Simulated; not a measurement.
# Si on the S site in ZnS: how the atoms around it move

Si on the S site in ZnS, a crystal with space group F4̄3m: charge state −2, in a supercell of 54 atoms. The atoms were relaxed with r²SCAN.

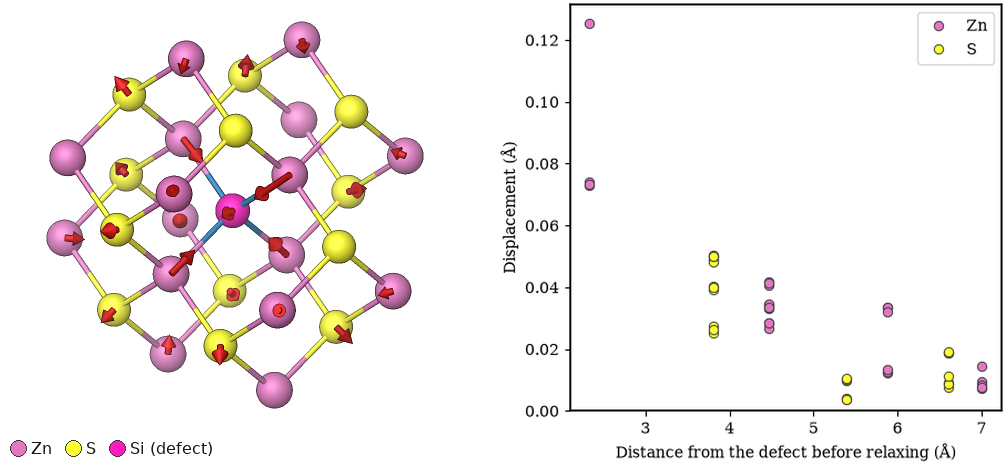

Left: the surroundings of the defect before relaxing, with arrows 12 times as long as the displacements. Right: how far each other atom moves.

The nearest neighbours of the Si atom are four Zn. Their distance from it shrinks from 2.33 to 2.25 Å on average. The largest displacement of another atom is 0.13 Å; beyond 5.7 Å, half the shortest distance between a defect and its periodic image, no atom moves by more than 0.04 Å.

The run (relaxation of atoms, r2SCAN, Zn27SiS26, 54 atoms, charge -2, k-mesh 1×1×1, cutoff 500 eV) took 2.9 min on 4 threads of Arm Neoverse V1, shared host.
